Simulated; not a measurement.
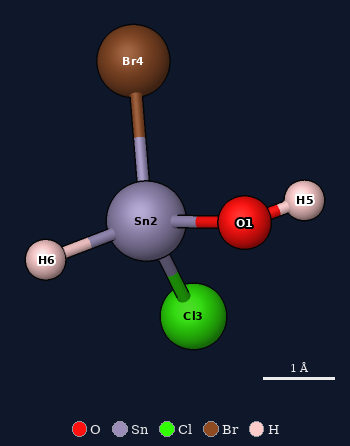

Fig. 1: The structure as given in the input (ball-and-stick view, seen at a tilt; atoms are numbered from 1 in the order of the input). Sticks mark near contacts.

## Molecular dynamics of SnH2BrClO (part 1 of 2)

The run: molecular dynamics of SnH2BrClO, SMILES [OH][SnH]([Cl])[Br]. Method and program: RKS PBE-d4/def2-SVP.

The geometry comes from this level: PBE0-D4/def2-TZVP. Figures and captions count atoms from 1; the log counts them from 0 in places.

### Input file
```yaml
crystal:
  periodic: [false, false, false]
  atoms:
    - {symbol: O, position_ang: [0.218449, 1.298534, -0.893862]}
    - {symbol: Sn, position_ang: [0.032082, -0.084945, 0.452965]}
    - {symbol: Cl, position_ang: [1.614377, -1.716987, 0.025927]}
    - {symbol: Br, position_ang: [-2.164594, -1.157136, 0.186356]}
    - {symbol: H, position_ang: [0.092835, 0.982053, -1.792763]}
    - {symbol: H, position_ang: [0.248950, 0.614482, 1.975177]}
basis:
  gaussian: {orbitals: def2-SVP}
hamiltonian: {xc: {name: PBE}, dispersion: d4}
md: {timestep: 2 fs, n_steps: 50, ensemble: nvt_langevin, temperature: 700, initial_velocities: maxwell_boltzmann, friction: 0.01, seed: 812}
```

Command:
```bash
dft run in.yaml --threads 4 --pin off --events-out ev --progress --plain --max-ram 10444MiB
```

### What the program printed
```
Functional definition: PBE
  name "PBE"
  cite "Perdew, Burke & Ernzerhof, Phys. Rev. Lett. 77, 3865 (1996) doi:10.1103/PhysRevLett.77.3865"
  parent pbe
  parameter kappa = 0.804
  parameter beta = 0.06672455060314922
  exchange = pbe_x(kappa = kappa, mu = beta*pi^2/3)
  correlation = pbe_c(beta = beta)
1090 factors; their error is unknown
mean field evaluation 1: about -90444.0314 eV, gradient 5.9e1 eV
mean field evaluation 2: about -90340.2423 eV, gradient 1.9e2 eV
mean field evaluation 4: about -90449.7486 eV, gradient 1.8e1 eV
mean field evaluation 8: about -90450.5767 eV, gradient 1.8e-1 eV
mean field evaluation 16: about -90450.5099 eV, gradient 2.2e-4 eV
mean field -90450.50992040 eV, -3323.9949300172 hartree, gradient 5.8e-5 eV, S^2 0.000000; 0 other end points of the search recorded, 0 dependent functions left out
the calculation of the forces begins
reference -90450.50995699 eV, -3323.9949313615 hartree; 42, 42 occupied and 58, 58 virtual orbitals, 1090 factors
md step     0: t =     0.00 fs  T =   583.3 K  F+E_penalty+E_count = -90450.68514937 eV  E_kin = 0.452410 eV  (26 SCF iters)
these checks for a lower state are left out or cut short: starts, cluster_reference, orbital_swaps, neighbouring_geometries, increment
1090 factors; their error is unknown
mean field -90450.44223449 eV, -3323.9924426057 hartree, gradient 1.2e-5 eV, S^2 0.000000; 0 other end points of the search recorded, 0 dependent functions left out
the calculation of the forces begins
reference -90450.44227151 eV, -3323.9924439663 hartree; 42, 42 occupied and 58, 58 virtual orbitals, 1090 factors
md step     1: t =     2.00 fs  T =   495.4 K  F+E_penalty+E_count = -90450.61767431 eV  E_kin = 0.384204 eV  (28 SCF iters, 5 dispersion substeps)
[... from here on the SCF iterations and repeated set-up lines of each step are left out, up to the last step ...]
md step     2: t =     4.00 fs  T =   471.5 K  F+E_penalty+E_count = -90450.63678203 eV  E_kin = 0.365667 eV  (28 SCF iters, 5 dispersion substeps)
md step     3: t =     6.00 fs  T =   371.8 K  F+E_penalty+E_count = -90450.57936446 eV  E_kin = 0.288356 eV  (29 SCF iters, 5 dispersion substeps)
md step     4: t =     8.00 fs  T =   365.8 K  F+E_penalty+E_count = -90450.60381872 eV  E_kin = 0.283666 eV  (28 SCF iters, 5 dispersion substeps)
md step     5: t =    10.00 fs  T =   300.4 K  F+E_penalty+E_count = -90450.50503530 eV  E_kin = 0.232946 eV  (27 SCF iters, 5 dispersion substeps)
md step     6: t =    12.00 fs  T =   300.4 K  F+E_penalty+E_count = -90450.53126120 eV  E_kin = 0.232946 eV  (26 SCF iters, 5 dispersion substeps)
md step     7: t =    14.00 fs  T =   338.3 K  F+E_penalty+E_count = -90450.50765571 eV  E_kin = 0.262392 eV  (29 SCF iters, 5 dispersion substeps)
md step     8: t =    16.00 fs  T =   327.5 K  F+E_penalty+E_count = -90450.52924703 eV  E_kin = 0.253976 eV  (28 SCF iters, 5 dispersion substeps)
md step     9: t =    18.00 fs  T =   374.4 K  F+E_penalty+E_count = -90450.52563055 eV  E_kin = 0.290332 eV  (28 SCF iters, 5 dispersion substeps)
md step    10: t =    20.00 fs  T =   402.7 K  F+E_penalty+E_count = -90450.53807473 eV  E_kin = 0.312317 eV  (28 SCF iters, 5 dispersion substeps)
md step    11: t =    22.00 fs  T =   510.5 K  F+E_penalty+E_count = -90450.57416304 eV  E_kin = 0.395956 eV  (28 SCF iters, 5 dispersion substeps)
md step    12: t =    24.00 fs  T =   525.7 K  F+E_penalty+E_count = -90450.54876110 eV  E_kin = 0.407740 eV  (29 SCF iters, 5 dispersion substeps)
md step    13: t =    26.00 fs  T =   549.9 K  F+E_penalty+E_count = -90450.56817047 eV  E_kin = 0.426493 eV  (28 SCF iters, 5 dispersion substeps)
md step    14: t =    28.00 fs  T =   466.3 K  F+E_penalty+E_count = -90450.51854534 eV  E_kin = 0.361623 eV  (27 SCF iters, 5 dispersion substeps)
md step    15: t =    30.00 fs  T =   462.0 K  F+E_penalty+E_count = -90450.49679180 eV  E_kin = 0.358293 eV  (29 SCF iters, 5 dispersion substeps)
md step    16: t =    32.00 fs  T =   501.2 K  F+E_penalty+E_count = -90450.45502344 eV  E_kin = 0.388718 eV  (28 SCF iters, 5 dispersion substeps)
md step    17: t =    34.00 fs  T =   520.1 K  F+E_penalty+E_count = -90450.43927327 eV  E_kin = 0.403339 eV  (29 SCF iters, 5 dispersion substeps)
md step    18: t =    36.00 fs  T =   557.2 K  F+E_penalty+E_count = -90450.40763229 eV  E_kin = 0.432170 eV  (28 SCF iters, 5 dispersion substeps)
md step    19: t =    38.00 fs  T =   608.0 K  F+E_penalty+E_count = -90450.41803100 eV  E_kin = 0.471559 eV  (28 SCF iters, 5 dispersion substeps)
md step    20: t =    40.00 fs  T =   545.6 K  F+E_penalty+E_count = -90450.36635340 eV  E_kin = 0.423181 eV  (28 SCF iters, 5 dispersion substeps)
md step    21: t =    42.00 fs  T =   528.5 K  F+E_penalty+E_count = -90450.35265349 eV  E_kin = 0.409866 eV  (28 SCF iters, 5 dispersion substeps)
md step    22: t =    44.00 fs  T =   510.2 K  F+E_penalty+E_count = -90450.30812787 eV  E_kin = 0.395683 eV  (29 SCF iters, 5 dispersion substeps)
md step    23: t =    46.00 fs  T =   462.1 K  F+E_penalty+E_count = -90450.33193436 eV  E_kin = 0.358410 eV  (29 SCF iters, 5 dispersion substeps)
md step    24: t =    48.00 fs  T =   433.6 K  F+E_penalty+E_count = -90450.29337719 eV  E_kin = 0.336304 eV  (29 SCF iters, 5 dispersion substeps)
md step    25: t =    50.00 fs  T =   450.8 K  F+E_penalty+E_count = -90450.33255568 eV  E_kin = 0.349628 eV  (29 SCF iters, 5 dispersion substeps)
md step    26: t =    52.00 fs  T =   490.9 K  F+E_penalty+E_count = -90450.32907672 eV  E_kin = 0.380696 eV  (28 SCF iters, 5 dispersion substeps)
md step    27: t =    54.00 fs  T =   541.1 K  F+E_penalty+E_count = -90450.39584820 eV  E_kin = 0.419647 eV  (29 SCF iters, 5 dispersion substeps)
md step    28: t =    56.00 fs  T =   434.4 K  F+E_penalty+E_count = -90450.36515140 eV  E_kin = 0.336871 eV  (29 SCF iters, 5 dispersion substeps)
md step    29: t =    58.00 fs  T =   425.3 K  F+E_penalty+E_count = -90450.42522765 eV  E_kin = 0.329833 eV  (28 SCF iters, 5 dispersion substeps)
md step    30: t =    60.00 fs  T =   394.0 K  F+E_penalty+E_count = -90450.38327705 eV  E_kin = 0.305565 eV  (26 SCF iters, 5 dispersion substeps)
md step    31: t =    62.00 fs  T =   396.3 K  F+E_penalty+E_count = -90450.42679399 eV  E_kin = 0.307345 eV  (26 SCF iters, 5 dispersion substeps)
md step    32: t =    64.00 fs  T =   428.7 K  F+E_penalty+E_count = -90450.37820378 eV  E_kin = 0.332492 eV  (28 SCF iters, 5 dispersion substeps)
md step    33: t =    66.00 fs  T =   448.0 K  F+E_penalty+E_count = -90450.41648670 eV  E_kin = 0.347413 eV  (28 SCF iters, 5 dispersion substeps)
md step    34: t =    68.00 fs  T =   445.7 K  F+E_penalty+E_count = -90450.38650512 eV  E_kin = 0.345684 eV  (28 SCF iters, 5 dispersion substeps)
md step    35: t =    70.00 fs  T =   497.4 K  F+E_penalty+E_count = -90450.39909404 eV  E_kin = 0.385786 eV  (27 SCF iters, 5 dispersion substeps)
md step    36: t =    72.00 fs  T =   461.7 K  F+E_penalty+E_count = -90450.37042069 eV  E_kin = 0.358067 eV  (27 SCF iters, 5 dispersion substeps)
md step    37: t =    74.00 fs  T =   394.0 K  F+E_penalty+E_count = -90450.36323982 eV  E_kin = 0.305573 eV  (28 SCF iters, 5 dispersion substeps)
md step    38: t =    76.00 fs  T =   390.3 K  F+E_penalty+E_count = -90450.34120981 eV  E_kin = 0.302732 eV  (27 SCF iters, 5 dispersion substeps)
md step    39: t =    78.00 fs  T =   361.3 K  F+E_penalty+E_count = -90450.34285066 eV  E_kin = 0.280201 eV  (29 SCF iters, 5 dispersion substeps)
md step    40: t =    80.00 fs  T =   397.9 K  F+E_penalty+E_count = -90450.34824901 eV  E_kin = 0.308573 eV  (28 SCF iters, 5 dispersion substeps)
md step    41: t =    82.00 fs  T =   401.2 K  F+E_penalty+E_count = -90450.37129183 eV  E_kin = 0.311185 eV  (26 SCF iters, 5 dispersion substeps)
md step    42: t =    84.00 fs  T =   418.0 K  F+E_penalty+E_count = -90450.37161901 eV  E_kin = 0.324214 eV  (26 SCF iters, 5 dispersion substeps)
md step    43: t =    86.00 fs  T =   435.8 K  F+E_penalty+E_count = -90450.39154239 eV  E_kin = 0.337990 eV  (26 SCF iters, 5 dispersion substeps)
md step    44: t =    88.00 fs  T =   433.8 K  F+E_penalty+E_count = -90450.41130122 eV  E_kin = 0.336460 eV  (28 SCF iters, 5 dispersion substeps)
md step    45: t =    90.00 fs  T =   471.9 K  F+E_penalty+E_count = -90450.40335719 eV  E_kin = 0.365979 eV  (28 SCF iters, 5 dispersion substeps)
md step    46: t =    92.00 fs  T =   487.0 K  F+E_penalty+E_count = -90450.37568142 eV  E_kin = 0.377706 eV  (28 SCF iters, 5 dispersion substeps)
md step    47: t =    94.00 fs  T =   493.1 K  F+E_penalty+E_count = -90450.37573317 eV  E_kin = 0.382415 eV  (29 SCF iters, 5 dispersion substeps)
md step    48: t =    96.00 fs  T =   491.0 K  F+E_penalty+E_count = -90450.42723743 eV  E_kin = 0.380785 eV  (29 SCF iters, 5 dispersion substeps)
md step    49: t =    98.00 fs  T =   647.3 K  F+E_penalty+E_count = -90450.49508490 eV  E_kin = 0.502043 eV  (28 SCF iters, 5 dispersion substeps)
these checks for a lower state are left out or cut short: starts, cluster_reference, orbital_swaps, neighbouring_geometries, increment
1090 factors; their error is unknown
mean field -90450.37180445 eV, -3323.9898543494 hartree, gradient 6.2e-6 eV, S^2 0.000000; 0 other end points of the search recorded, 0 dependent functions left out
the calculation of the forces begins
reference -90450.37184164 eV, -3323.9898557163 hartree; 42, 42 occupied and 58, 58 virtual orbitals, 1090 factors
1090 factors; their error is unknown
mean field -90450.37180445 eV, -3323.9898543494 hartree, gradient 6.1e-6 eV, S^2 0.000000; 1 other end points of the search recorded, 0 dependent functions left out
the calculation of the forces begins
reference -90450.37184164 eV, -3323.9898557163 hartree; 42, 42 occupied and 58, 58 virtual orbitals, 1090 factors
md step    50: t =   100.00 fs  T =   621.8 K  F+E_penalty+E_count = -90450.53900216 eV  E_kin = 0.482229 eV  (29 SCF iters, 5 dispersion substeps)
```

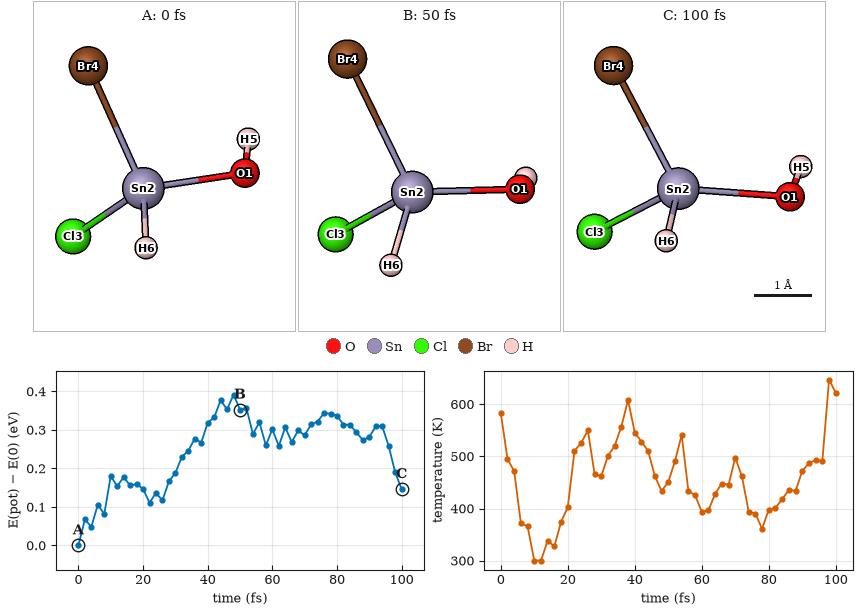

Fig. 2: Frames of the molecular dynamics (ball-and-stick, seen at a tilt) above the curves, on which the letters mark them. The trajectory kept here has 51 frames over 100 fs. The temperature starts at 583 K, ranges from 300 to 647 K and averages 456 K over the second half. The potential energy ends 0.146 eV above its first value. After an unweighted best fit of the last frame on the first, the root-mean-square displacement is 0.23 Å.

```
Total energy: -90450.53903936 eV, -3323.9960001190 hartree
Atom 0 at     0.467159     1.577349    -0.862366 Å, force    -0.368183    -1.058641     0.452684 eV/Å
Atom 1 at     0.080406    -0.082909     0.307263 Å, force     0.506758    -0.165198    -0.266713 eV/Å
Atom 2 at     1.584216    -1.940680    -0.186018 Å, force    -0.370401     0.797848     0.062892 eV/Å
Atom 3 at    -2.109236    -1.359238     0.250263 Å, force     0.093775     0.347181    -0.228699 eV/Å
Atom 4 at     0.370013     1.362733    -1.817279 Å, force     0.010524    -0.038572     0.193810 eV/Å
Atom 5 at     0.220579     0.411837     1.961134 Å, force     0.127527     0.117382    -0.213974 eV/Å
Dipole moment:    -0.048049     0.287916    -0.057293 e Å
```

### Trajectory as extended XYZ (Å, eV, eV/Å), 51 frames, from step=0 to step=50
```
6
Properties=species:S:1:pos:R:3:forces:R:3 step=0 time_fs=0.0 energy=-90450.68515 temperature=583.3
O     0.2184    1.2985   -0.8939    0.2346   1.1543  -0.0149
Sn    0.0321   -0.0849    0.4530   -0.1628  -0.1911   0.5847
Cl    1.6144   -1.7170    0.0259    0.5617  -0.5775  -0.1252
Br   -2.1646   -1.1571    0.1864   -0.5686  -0.2773  -0.0397
H     0.0928    0.9821   -1.7928   -0.1093  -0.2873  -0.7072
H     0.2490    0.6145    1.9752    0.0445   0.1788   0.3023
6
Properties=species:S:1:pos:R:3:forces:R:3 step=1 time_fs=2.0 energy=-90450.61767 temperature=495.4
O     0.2259    1.2927   -0.8862   -0.1973   0.6527  -2.7668
Sn    0.0346   -0.0828    0.4535   -0.4405  -0.3016   0.5625
Cl    1.6125   -1.7040    0.0238    0.6750  -0.6973  -0.1109
Br   -2.1665   -1.1673    0.1871   -0.4661  -0.2381  -0.0171
H     0.0360    1.0086   -1.8503    0.3473   0.4117   1.8889
H     0.2230    0.6890    1.9351    0.0817   0.1727   0.4433
6
Properties=species:S:1:pos:R:3:forces:R:3 step=2 time_fs=4.0 energy=-90450.63678 temperature=471.5
O     0.2339    1.2913   -0.8895   -0.1087   0.8991  -1.9543
Sn    0.0372   -0.0819    0.4546   -0.6527  -0.0052   0.6285
Cl    1.6099   -1.6926    0.0231    0.7913  -0.8077  -0.1000
Br   -2.1678   -1.1776    0.1881   -0.3691  -0.1974   0.0015
H     0.0022    1.0573   -1.8341    0.2492   0.0918   1.1165
H     0.1917    0.7732    1.9094    0.0899   0.0194   0.3078
6
Properties=species:S:1:pos:R:3:forces:R:3 step=3 time_fs=6.0 energy=-90450.57936 temperature=371.8
O     0.2422    1.2943   -0.8997    0.7977   1.4273   1.7142
Sn    0.0392   -0.0817    0.4555   -0.8148   0.4668   0.5753
Cl    1.6086   -1.6826    0.0227    0.8885  -0.8905  -0.0910
Br   -2.1687   -1.1865    0.1902   -0.2891  -0.1636   0.0110
H    -0.0089    1.1138   -1.7768   -0.6920  -0.6869  -2.3676
H     0.1520    0.8488    1.8864    0.1096  -0.1531   0.1581
6
Properties=species:S:1:pos:R:3:forces:R:3 step=4 time_fs=8.0 energy=-90450.60382 temperature=365.8
O     0.2551    1.2992   -0.9055    0.1761   0.8791  -0.3348
Sn    0.0409   -0.0819    0.4571   -0.9799   0.8550   0.5172
Cl    1.6089   -1.6742    0.0235    0.9733  -0.9660  -0.0768
Br   -2.1695   -1.1942    0.1924   -0.2338  -0.1457   0.0185
H    -0.0413    1.1459   -1.8165   -0.0784  -0.2992  -0.1411
H     0.1068    0.9121    1.8693    0.1427  -0.3233   0.0171
6
Properties=species:S:1:pos:R:3:forces:R:3 step=5 time_fs=10.0 energy=-90450.50503 temperature=300.4
O     0.2687    1.3054   -0.9102   -0.6169   0.4704  -2.4473
Sn    0.0428   -0.0820    0.4599   -1.1381   1.1835   0.4133
Cl    1.6103   -1.6674    0.0240    1.0335  -1.0205  -0.0613
Br   -2.1718   -1.2014    0.1947   -0.1648  -0.1197   0.0297
H    -0.0729    1.1720   -1.8719    0.7084  -0.0430   2.1520
H     0.0681    0.9669    1.8532    0.1778  -0.4707  -0.0863
6
Properties=species:S:1:pos:R:3:forces:R:3 step=6 time_fs=12.0 energy=-90450.53126 temperature=300.4
O     0.2828    1.3146   -0.9194   -0.3921   0.3689  -1.4028
Sn    0.0442   -0.0810    0.4628   -1.2128   1.3654   0.0514
Cl    1.6127   -1.6641    0.0243    1.0279  -1.0061  -0.0425
Br   -2.1752   -1.2077    0.1976   -0.0818  -0.0813   0.0325
H    -0.0673    1.2040   -1.8556    0.4443  -0.2038   1.3481
H     0.0325    0.9905    1.8298    0.2144  -0.4431   0.0134
6
Properties=species:S:1:pos:R:3:forces:R:3 step=7 time_fs=14.0 energy=-90450.50766 temperature=338.3
O     0.2983    1.3262   -0.9307    0.8400   0.4404   2.2009
Sn    0.0446   -0.0784    0.4653   -1.1919   1.3658  -0.4422
Cl    1.6174   -1.6633    0.0256    0.9544  -0.9227  -0.0158
Br   -2.1791   -1.2146    0.2004    0.0110  -0.0319   0.0272
H    -0.0473    1.2284   -1.7936   -0.8516  -0.5708  -2.0212
H     0.0014    0.9892    1.8059    0.2381  -0.2808   0.2512
6
Properties=species:S:1:pos:R:3:forces:R:3 step=8 time_fs=16.0 energy=-90450.52925 temperature=327.5
O     0.3151    1.3410   -0.9358    0.5185   0.1743   1.6007
Sn    0.0453   -0.0752    0.4667   -1.1633   1.2947  -0.7811
Cl    1.6242   -1.6619    0.0256    0.8698  -0.8395   0.0127
Br   -2.1839   -1.2220    0.2026    0.1114   0.0231   0.0277
H    -0.0554    1.2306   -1.8013   -0.5787  -0.4834  -1.2780
H    -0.0159    0.9904    1.7904    0.2425  -0.1693   0.4181
6
Properties=species:S:1:pos:R:3:forces:R:3 step=9 time_fs=18.0 energy=-90450.52563 temperature=374.4
O     0.3334    1.3586   -0.9372   -0.7028  -0.3498  -0.9722
Sn    0.0470   -0.0723    0.4665   -1.1424   1.2599  -0.9591
Cl    1.6326   -1.6599    0.0248    0.7966  -0.7758   0.0330
Br   -2.1892   -1.2284    0.2051    0.2103   0.0789   0.0283
H    -0.0768    1.2166   -1.8498    0.6000  -0.0812   1.4004
H    -0.0208    0.9869    1.7903    0.2383  -0.1321   0.4696
6
Properties=species:S:1:pos:R:3:forces:R:3 step=10 time_fs=20.0 energy=-90450.53808 temperature=402.7
O     0.3490    1.3782   -0.9414   -0.8158  -0.6272  -0.8665
Sn    0.0496   -0.0691    0.4652   -1.0990   1.3296  -1.0198
Cl    1.6413   -1.6576    0.0256    0.7338  -0.7213   0.0357
Br   -2.1937   -1.2345    0.2075    0.3096   0.1428   0.0255
H    -0.0701    1.2029   -1.8467    0.6482   0.0297   1.4224
H    -0.0066    0.9685    1.8120    0.2232  -0.1537   0.4027
6
Properties=species:S:1:pos:R:3:forces:R:3 step=11 time_fs=22.0 energy=-90450.57416 temperature=510.5
O     0.3627    1.3987   -0.9486    0.1482  -0.4284   1.6245
Sn    0.0524   -0.0658    0.4634   -1.0302   1.4314  -1.0149
Cl    1.6477   -1.6558    0.0272    0.6890  -0.6849   0.0181
Br   -2.1975   -1.2417    0.2096    0.4092   0.2177   0.0198
H    -0.0370    1.1849   -1.7911   -0.4063  -0.3667  -0.9466
H     0.0284    0.9297    1.8494    0.1901  -0.1691   0.2990
6
Properties=species:S:1:pos:R:3:forces:R:3 step=12 time_fs=24.0 energy=-90450.54876 temperature=525.7
O     0.3763    1.4205   -0.9541    0.4853  -0.3395   2.6986
Sn    0.0557   -0.0634    0.4626   -0.9591   1.5207  -0.9458
Cl    1.6527   -1.6543    0.0274    0.6626  -0.6735  -0.0123
Br   -2.2015   -1.2493    0.2129    0.5032   0.2930   0.0155
H    -0.0160    1.1457   -1.7618   -0.8331  -0.6233  -1.9379
H     0.0776    0.8778    1.8941    0.1411  -0.1773   0.1819
6
Properties=species:S:1:pos:R:3:forces:R:3 step=13 time_fs=26.0 energy=-90450.56817 temperature=549.9
O     0.3880    1.4422   -0.9551   -0.8097  -1.4441   0.2651
Sn    0.0607   -0.0621    0.4625   -0.9311   1.6711  -0.7017
Cl    1.6567   -1.6528    0.0268    0.6727  -0.7019  -0.0550
Br   -2.2054   -1.2572    0.2157    0.5923   0.3635   0.0193
H    -0.0220    1.0868   -1.7925    0.4043   0.3745   0.5544
H     0.1389    0.8269    1.9500    0.0715  -0.2632  -0.0820
6
Properties=species:S:1:pos:R:3:forces:R:3 step=14 time_fs=28.0 energy=-90450.51854 temperature=466.3
O     0.3956    1.4603   -0.9584   -1.0542  -1.8422  -0.0585
Sn    0.0672   -0.0609    0.4611   -0.9231   1.8215  -0.4036
Cl    1.6589   -1.6527    0.0264    0.7040  -0.7440  -0.1074
Br   -2.2088   -1.2650    0.2172    0.6794   0.4327   0.0250
H    -0.0096    1.0582   -1.7943    0.6097   0.6760   0.9465
H     0.2043    0.7726    2.0083   -0.0158  -0.3440  -0.4021
6
Properties=species:S:1:pos:R:3:forces:R:3 step=15 time_fs=30.0 energy=-90450.49679 temperature=462.0
O     0.4008    1.4736   -0.9651   -0.3531  -1.2407   1.5991
Sn    0.0740   -0.0592    0.4585   -0.9085   1.8532  -0.2262
Cl    1.6607   -1.6543    0.0267    0.7245  -0.7730  -0.1618
Br   -2.2122   -1.2721    0.2185    0.7636   0.5002   0.0304
H     0.0333    1.0568   -1.7599   -0.1210  -0.0131  -0.6559
H     0.2712    0.7107    2.0491   -0.1054  -0.3265  -0.5854
6
Properties=species:S:1:pos:R:3:forces:R:3 step=16 time_fs=32.0 energy=-90450.45502 temperature=501.2
O     0.4082    1.4841   -0.9678   -0.1748  -1.0151   2.1724
Sn    0.0802   -0.0562    0.4560   -0.9029   1.7544  -0.1884
Cl    1.6620   -1.6568    0.0272    0.7286  -0.7908  -0.2128
Br   -2.2164   -1.2802    0.2197    0.8488   0.5677   0.0394
H     0.0833    1.0442   -1.7546   -0.3121  -0.2807  -1.1968
H     0.3391    0.6458    2.0695   -0.1877  -0.2355  -0.6138
```

Time and hardware: the run behind this (6 atoms in its input) took 49 s on 4 threads of Arm Neoverse V1. The host was shared, so the time is rough. The program was a development build.
